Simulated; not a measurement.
## Charge state −1 of Cl_i (8-fold void) in SrCl2 (Fm-3m)

One charge state (−1) of a self-interstitial in SrCl2 (Fm-3m), run in a cell of 54 host atoms with 1 Cl put in.

Method: plane-wave PAW DFT, PBEsol; relaxation and single points of a defect supercell at fixed charge in a uniform background.

### Step 1. Set-up

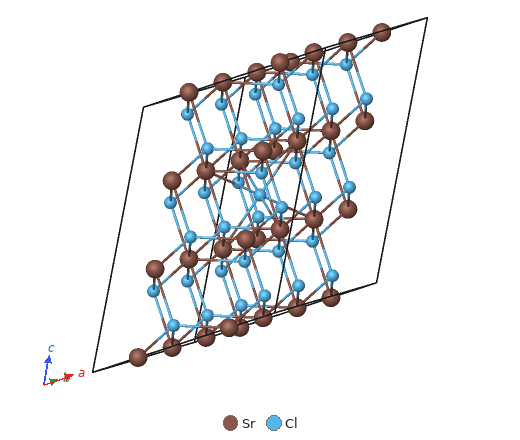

Start, viewed slightly off an axis; strontium brown, chlorine blue. Some periodic images of atoms are drawn too.

The cell holds 55 atoms: 18 Sr and 37 Cl. Cell: a = 9.769 Å, b = 14.653 Å, c = 14.653 Å, α = 60.0°, β = 60.0°, γ = 60.0°. It derives from SrCl2 (space group Fm-3m). Nearest the centre at fractional (0.250, 0.833, 0.167): Cl55 at 0.00 Å, Cl11 at 2.99 Å, Cl24 at 2.99 Å, Cl20 at 2.99 Å, Cl48 at 2.99 Å, Cl21 at 2.99 Å, Cl47 at 2.99 Å, Cl3 at 2.99 Å. The cell carries charge −1.

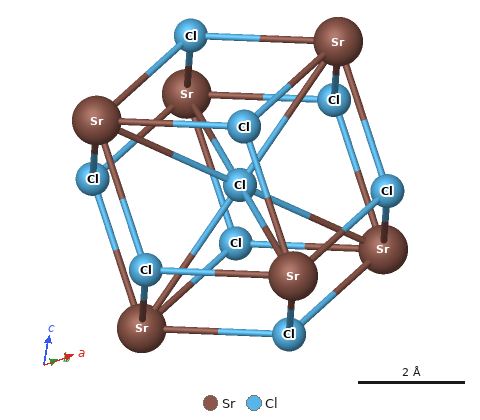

The atoms within 5 Å of the centre.

Coordinates:

```xyz
55
Lattice="0.0000 6.9077 6.9077 10.3615 0.0000 10.3615 10.3615 10.3615 0.0000" Properties=species:S:1:pos:R:3 pbc="T T T"
Sr    0.0000    0.0000    0.0000
Cl    5.1807    5.1807    5.1807
Cl    1.7269    1.7269    1.7269
Sr    3.4538    3.4538    0.0000
Cl    8.6346    8.6346    5.1807
Cl    5.1807    5.1807    1.7269
Sr    6.9077    6.9077    0.0000
Cl   12.0884   12.0884    5.1807
Cl    8.6346    8.6346    1.7269
Sr    3.4538    0.0000    3.4538
Cl    8.6346    5.1807    8.6346
Cl    5.1807    1.7269    5.1807
Sr    6.9077    3.4538    3.4538
Cl   12.0884    8.6346    8.6346
Cl    8.6346    5.1807    5.1807
Sr   10.3615    6.9077    3.4538
Cl   15.5422   12.0884    8.6346
Cl   12.0884    8.6346    5.1807
Sr    6.9077    0.0000    6.9077
Cl   12.0884    5.1807   12.0884
Cl    8.6346    1.7269    8.6346
Sr   10.3615    3.4538    6.9077
Cl   15.5422    8.6346   12.0884
Cl   12.0884    5.1807    8.6346
Sr   13.8153    6.9077    6.9077
Cl   18.9961   12.0884   12.0884
Cl   15.5422    8.6346    8.6346
Sr    0.0000    3.4538    3.4538
Cl    5.1807    8.6346    8.6346
Cl    1.7269    5.1807    5.1807
Sr    3.4538    6.9077    3.4538
Cl    8.6346   12.0884    8.6346
Cl    5.1807    8.6346    5.1807
Sr    6.9077   10.3615    3.4538
Cl   12.0884   15.5422    8.6346
Cl    8.6346   12.0884    5.1807
Sr    3.4538    3.4538    6.9077
Cl    8.6346    8.6346   12.0884
Cl    5.1807    5.1807    8.6346
Sr    6.9077    6.9077    6.9077
Cl   12.0884   12.0884   12.0884
Cl    8.6346    8.6346    8.6346
Sr   10.3615   10.3615    6.9077
Cl   15.5422   15.5422   12.0884
Cl   12.0884   12.0884    8.6346
Sr    6.9077    3.4538   10.3615
Cl   12.0884    8.6346   15.5422
Cl    8.6346    5.1807   12.0884
Sr   10.3615    6.9077   10.3615
Cl   15.5422   12.0884   15.5422
Cl   12.0884    8.6346   12.0884
Sr   13.8153   10.3615   10.3615
Cl   18.9961   15.5422   15.5422
Cl   15.5422   12.0884   12.0884
Cl   10.3615    3.4538   10.3615
```

The host's dielectric constants go in as inputs: 3.02 for the electrons alone, 7.80 with the ions, from a response run on this crystal (DFPT, PBEsol) at that run's own cell.

The cell's shortest repeat is 9.8 Å.

### Step 2. Geometry, PBEsol

Each atom starts 0.05 Å or so off its site in a random direction: a symmetric start keeps its symmetry, and would miss off-centre moves and Jahn–Teller distortions. Forces are taken at one point at (¼, ¼, ¼). The cell holds 1 electron more than the neutral one, with a uniform background that keeps it neutral on the whole.

File qm1.relax/input.yaml:

```yaml
crystal:
  lattice:
    - [0.0, 3.45382961, 3.45382961]
    - [3.45382961, 0.0, 3.45382961]
    - [3.45382961, 3.45382961, 0.0]
  atoms:
    - { symbol: Sr, position: [0.0, 0.0, 0.0] }
    - { symbol: Cl, position: [0.75, 0.75, 0.75] }
    - { symbol: Cl, position: [0.25, 0.25, 0.25] }
  supercell: [2, 3, 3]
  defects:
    - { interstitial: { symbol: Cl, position: [0.25, 0.833333, 0.166667] } }
total_charge: -1
basis:
  ecutwfc: 420
  xc_grid: 2
hamiltonian:
  xc: pbesol
kpoints:
  mp_grid: { grid: [1, 1, 1], shift: [0.25, 0.25, 0.25] }
scf:
  occupations: { method: fixed }
  max_iter: 80
output:
  forces: true
  charged_corrections: { epsilon: 3.02, static_epsilon: 7.8 }
relax:
  f_tol: 0.02
  max_steps: 80
  random_displacement: { amplitude: 0.05, seed: 4984 }
checkpoint:
  write: "../qm1.relax.run"
  compress: false
  write_wavefunctions: true
  write_every: 100000
```

The run is started by

```bash
$ dft run input.yaml --threads 4 --pin off --max-ram 7536MiB --backend cpu --events-out ev --progress --plain --runs-dir out
```

Numbers of over 12 decimals in the logs are rounded to 6 here.

Log:

```text
[... repeated set-up lines and file paths are left out, and long positions are rounded to six places ...]
Engine: dft, aarch64-unknown-linux-gnu
Pseudopotentials: kind: paw
Pseudopotential: Sr, paw, valence charge 10, recommended cutoff 420 eV (normal), Sr.paw
Pseudopotential: Cl, paw, valence charge 7, recommended cutoff 420 eV (normal), Cl.paw
Functional definition: PBEsol
  exchange = pbesol_x
  correlation = pbesol_c
Crystal: 55 atoms, lattice volume = 1483.219 Å³
Basis set: ecut = 420 eV, 29085 PW (Γ), exchange–correlation on 144×200×200 points (8 copies of the dense FFT grid, shifted against one another)
Bands: 275, of which v1, the nominal top of the filled ones, is band 220 counted from 1 (219 counted from 0)
Symmetry: 1 space group operations
k-points: 1
Non-local potential: Sr, projectors of the file, l = 0: 3, l = 1: 2, l = 2: 2
Non-local potential: Cl, projectors of the file, l = 0: 2, l = 1: 2, l = 2: 2
PAW form: soft (Blöchl's): semilocal exchange-correlation on the pseudo side does not see the compensation charge
PAW frozen core: Sr, regenerated for the run's functional, and the local potential with it (the file was generated under x = pbe(κ = 0.804, μ = 0.219515), c = pbe(β = 0.066725))
PAW frozen core: Cl, regenerated for the run's functional, and the local potential with it (the file was generated under x = pbe(κ = 0.804, μ = 0.219515), c = pbe(β = 0.066725))
PAW one-centre angular grid: Sr, 110 points (default); XC on 64 Gauss nodes
PAW one-centre angular grid: Cl, 110 points (default); XC on 64 Gauss nodes
Initial density: superposition of atomic densities (neutral atoms scaled as one to the charged cell's electrons: chi_scale 0, normalization atom), corrected by the library's trained network
Initial wavefunctions: pseudopotential atomic-orbital guess
Functional: x = pbesol(κ = 0.804, μ = 0.123457), c = pbesol(β = 0.046)
SCF iter   1: F=—  HF=-102238.901663 eV  |F-HF|=—  |Δ(HF+E_count)|=         —  Δρ=5.07e-3  dr2=5.63e-1  ethr=1.77e-3  ⟨swp⟩=7.0  Hψ=1202  notcnv=0  defer=52
preconditioner: auto → Resta (q_TF=auto, 2.228 Å⁻¹)  ε∞=2.9  [insulator: Δε(μ)=3.672 eV  Ē_g=14.038 eV  n_scr=280 (ndim 8)  ℏωp=19.4 eV  f_vac=0.083  ε∞_Penn≈2.9]
SCF iter   2: F=—  HF=-102238.744222 eV  |F-HF|=—  |Δ(HF+E_count)|=   1.57e-1  Δρ=1.88e-3  dr2=7.17e-2  ethr=1.28e-4  ⟨swp⟩=4.0  Hψ=411  notcnv=0  defer=53
SCF iter   3: F=—  HF=-102238.735781 eV  |F-HF|=—  |Δ(HF+E_count)|=   8.44e-3  Δρ=5.74e-4  dr2=5.08e-3  ethr=1.63e-5  ⟨swp⟩=4.0  Hψ=381  notcnv=0  defer=53
SCF iter   4: F=—  HF=-102238.740309 eV  |F-HF|=—  |Δ(HF+E_count)|=   4.53e-3  Δρ=1.13e-4  dr2=2.81e-4  ethr=1.15e-6  ⟨swp⟩=3.0  Hψ=480  notcnv=0  defer=53
SCF iter   5: F=—  HF=-102238.740940 eV  |F-HF|=—  |Δ(HF+E_count)|=   6.32e-4  Δρ=3.95e-5  dr2=3.43e-5  ethr=6.39e-8  ⟨swp⟩=2.0  Hψ=438  notcnv=0  defer=53
SCF iter   6: F=-102238.741019 eV  HF=-102238.741007 eV  |F-HF|=1.22e-5  |Δ(HF+E_count)|=   6.65e-5  Δρ=1.56e-5  dr2=7.88e-6  ethr=2.27e-9  ⟨swp⟩=6.0  Hψ=927  notcnv=0
SCF 1 converged in 6 iterations: F = -102238.741019 eV  dr2 = 7.88e-6
  greatest PAW one-centre occupation: 0.986 electrons in one spin orbital (limit 2), on the Sr atom at site 30 (counted from 0), in its partial waves of l = 0
relax step   1: F+E_penalty+E_count = -102238.74101914 eV  Δ(F+E_penalty+E_count) = +0.000e0 eV  max|allowed force component| = 9.566e-1 eV/Å  Δτ_max = 0.0000 Å  (6 SCF iters, dr2 threshold 1.00e-5 eV, accepted)
[... the SCF cycles and remarks between the steps are left out from here to the last step ...]
relax step   2: F+E_penalty+E_count = -102240.03414333 eV  Δ(F+E_penalty+E_count) = -1.293e0 eV  max|allowed force component| = 4.114e-1 eV/Å  Δτ_max = 0.1985 Å  (5 SCF iters, dr2 threshold 5.72e-5 eV, accepted)
relax step   3: F+E_penalty+E_count = -102240.16578464 eV  Δ(F+E_penalty+E_count) = -1.316e-1 eV  max|allowed force component| = 1.706e-2 eV/Å  Δτ_max = 0.1038 Å  (5 SCF iters, dr2 threshold 1.06e-5 eV, accepted)
iter 1 solved again at ethr=1.60e-9 eV; its pass at ethr=3.10e-3 eV (dr2=7.06e-6 eV) is discarded
SCF iter   1: F=—  HF=-102240.165770 eV  |F-HF|=—  |Δ(HF+E_count)|=         —  Δρ=1.84e-5  dr2=7.05e-6  ethr=1.60e-9  ⟨swp⟩=1.0  Hψ=731  notcnv=0  defer=53
SCF iter   2: F=—  HF=-102240.165780 eV  |F-HF|=—  |Δ(HF+E_count)|=   9.69e-6  Δρ=1.14e-5  dr2=3.22e-6  ethr=1.60e-9  ⟨swp⟩=2.0  Hψ=286  notcnv=0  defer=53
SCF iter   3: F=—  HF=-102240.165787 eV  |F-HF|=—  |Δ(HF+E_count)|=   6.60e-6  Δρ=2.04e-6  dr2=1.38e-7  ethr=7.31e-10  ⟨swp⟩=2.0  Hψ=422  notcnv=0  defer=53
SCF iter   4: F=-102240.165787 eV  HF=-102240.165787 eV  |F-HF|=4.34e-8  |Δ(HF+E_count)|=   3.86e-7  Δρ=8.17e-7  dr2=1.22e-8  ethr=2.27e-11  ⟨swp⟩=4.0  Hψ=921  notcnv=0
SCF 4 converged in 4 iterations: F = -102240.165787 eV  dr2 = 1.22e-8
relax step   4: F+E_penalty+E_count = -102240.16578704 eV  Δ(F+E_penalty+E_count) = -2.407e-6 eV  max|allowed force component| = 1.685e-2 eV/Å  Δτ_max = 0.0000 Å  (4 SCF iters, accepted)
NSCF: frozen V_eff on 1 k-points
the band table was solved once a step of the walk had ended and its energy, with any forces and stress, was formed, with the checks that follow a solve (1415 applications of the Hamiltonian). They found nothing against the state; [...]
SCF converged after 4 iterations
Free energy (F): -102240.165787 eV
Harris-Foulkes:  -102240.165787 eV  (|F-HF|=4.34e-8)
Internal energy: -102240.165787 eV  (E = F + TS)
E sigma→0 (E₀):  -102240.165787 eV
Fermi energy:    3.847361 eV
--- Per-component energies (eV) ---
  E_band       = -2500.256664
  E_kinetic    = 10402.056104
  E_local      = -21068.761579  (includes V_loc(G=0)·N_el)
  E_nonlocal   = 4731.996708
  E_hartree    = 5763.182657
  E_xc         = -7041.985911
  E_vxc        = -7439.178471  (∫ρ·V_xc dr)
  E_paw        = -71350.020624  (= ΣΔE_a)
  E_vpaw       = -652.739043  (= ΣTr[D̂ρ^β])
  E_aug_tail   = 0.003449  (compensation charges beyond the density's cutoff)
  E_ewald      = -23681.956833
  E_core_change = 5.320242  (= ΣΔE_core)
  E_smearing   = -0.000000  (= −TS)
  E_closure    = -0.000000  (closes the sum)
  E_deformation_potential = -12.022073  (in the stress; not in F)
  Σ components = -102240.165787   (vs F -102240.165787, Δ=0.00e0)
--- Forces (eV/Å), atoms counted from 1 ---
  atom   1  Sr    -0.00579993    -0.01685260    -0.00744934
  atom   2  Cl     0.00444654    -0.00041263     0.00168003
  atom   3  Cl    -0.00386257     0.00284197    -0.00675524
  [... 7 atoms left out ...]
  atom  11  Cl     0.00704868    -0.00042336     0.00296699
  [... 8 atoms left out ...]
  atom  20  Cl    -0.01117764    -0.00568081    -0.00440363
  atom  21  Cl     0.01313436     0.00727377     0.00614470
  [... 2 atoms left out ...]
  atom  24  Cl    -0.00473768    -0.00669432     0.00473580
  [... 1 atom left out ...]
  atom  26  Cl     0.00522408     0.00635503    -0.00600344
  [... 20 atoms left out ...]
  atom  47  Cl    -0.00736323     0.00795927     0.00963524
  atom  48  Cl     0.01145002    -0.00579147    -0.00620854
  atom  49  Sr     0.00739276     0.00142572     0.00740457
  [... 5 atoms left out ...]
  atom  55  Cl    -0.00289735     0.00109645    -0.00192507
  max |Σ_I F_I| component: 3.60e-5 eV/Å
--- Charged-cell corrections in eV (Makov–Payne, q = -1.000 e, ε = 7.800) ---
  F (periodic)     = -102240.165787  (uncorrected; the corrections below are reported, never added to it)
  E_corr1          = +0.226979  (monopole, q²α_M/2εL)
  F Makov-Payne    = -102239.938808  (F + E_corr1; no measured alignment; for a localised charge, not one spread in a band: unchecked)
  no potential alignment in this run, which stands beside a crystal: run the host's input off dft write-host-input, and read the two finished runs by dft place-levels (neither reads a slab, a wire or a sheet, whose cell leaves a vacuum)
--- Band table (eV) ---
  k-point 0: bands = ["-29.3050", "-29.3047", "-29.2914", "-29.2900", [... 267 left out ...] "10.7852", "10.8371", "10.8650", "10.9620"]
--- Relaxed structure (4 steps of the walk, 4 accepted, 0 SCFs on fresh bases) ---
  F+E_penalty+E_count = -102240.16578704 eV   max|allowed force component| = 1.685e-2 eV/Å
  atoms:
    - { symbol: Sr, position: [0.010028, -0.007711, 0.008120] }
    - { symbol: Cl, position: [0.371950, 0.251204, 0.250485] }
    - { symbol: Cl, position: [0.117045, 0.099634, 0.077503] }
    [... 7 atoms left out ...]
    - { symbol: Cl, position: [0.381334, 0.567972, 0.255859] }
    [... 8 atoms left out ...]
    - { symbol: Cl, position: [0.381777, 0.921596, 0.255543] }
    - { symbol: Cl, position: [0.116668, 0.744609, 0.078276] }
    [... 2 atoms left out ...]
    - { symbol: Cl, position: [0.117140, 0.743952, 0.432400] }
    [... 1 atom left out ...]
    - { symbol: Cl, position: [0.381836, 0.923133, 0.900631] }
    [... 20 atoms left out ...]
    - { symbol: Cl, position: [0.850037, 0.921264, 0.255315] }
    - { symbol: Cl, position: [0.647593, 0.745240, 0.078745] }
    - { symbol: Sr, position: [0.489570, 0.673689, 0.326390] }
    [... 5 atoms left out ...]
    - { symbol: Cl, position: [0.248433, 0.834196, 0.166240] }
```

Elapsed: 67 s, on 4 threads of Arm Neoverse V1, shared host; peak memory 2.4 GiB.

Step by step:

```csv
step,energy less that of the first step (eV),largest force component (eV/Å)
1,0.0000,0.9566
2,-1.2931,0.4114
3,-1.4248,0.0171
4,-1.4248,0.0169
```

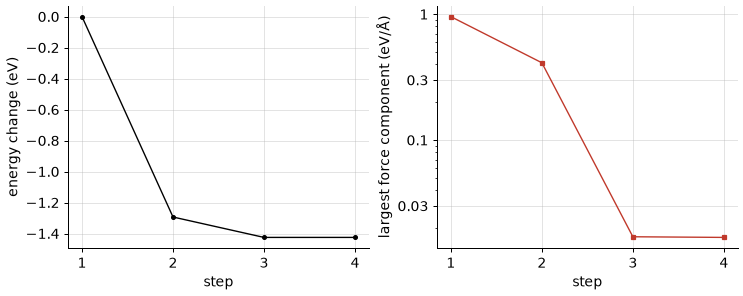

Energy and largest force along the relaxation.

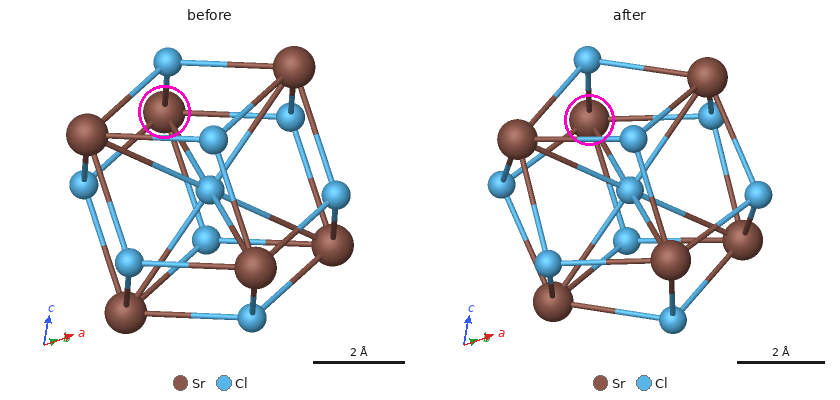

Before and after: the atoms that start within 5 Å of the centre. Sr4, which moves most, is ringed if it is among them.

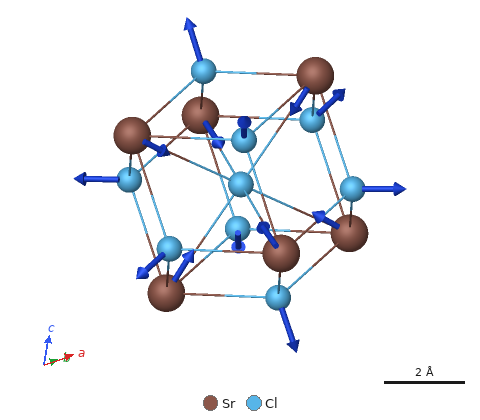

Displacements in the relaxation from the typed sites near the centre, exaggerated, the mean shift taken out; the longest in the cell stands for 0.21 Å.

The atoms that moved most (Å, from the sites as typed, ahead of the random displacement, the mean shift of all atoms taken out):

```csv
atom,dx,dy,dz,length
Sr4,-0.209,0.005,0.005,0.209
Sr46,0.207,-0.009,-0.004,0.207
Cl26,-0.102,-0.114,0.118,0.194
Cl3,0.105,-0.110,0.118,0.193
Cl47,0.100,-0.112,-0.121,0.193
Cl21,-0.111,-0.105,-0.109,0.188
Cl48,-0.100,0.114,0.111,0.188
Cl24,0.097,0.114,-0.113,0.187
```

The largest force component ends at 0.0169 eV/Å, within the tolerance of 0.02 eV/Å. The energy fell by 1.42 eV, counted from the randomly displaced start.

Neighbours of Cl55 at the end:

```csv
atom,distance (Å)
Cl21,3.175
Cl3,3.176
Cl20,3.178
Cl47,3.178
Cl26,3.178
Cl48,3.184
Cl24,3.185
Cl11,3.185
Sr4,3.243
```

(Part 1 of 2 ends here.)

[Logs are printed without paths, hosts, clocks, repeated set-up lines and the standing remarks that a program may print on its own settings, such as how far it seeks lower states.]

[Hosts, paths, dates, database ids (printed as entryN), source tags and the programs' standing remarks are cut or masked in the printed files.]

[A defect's name tells the site on which it was built; relaxed atoms can leave that site.]

[For some hosts the program warned that the k-mesh of the response run may be too coarse for force constants and the static dielectric constant; such warnings are not shown here.]
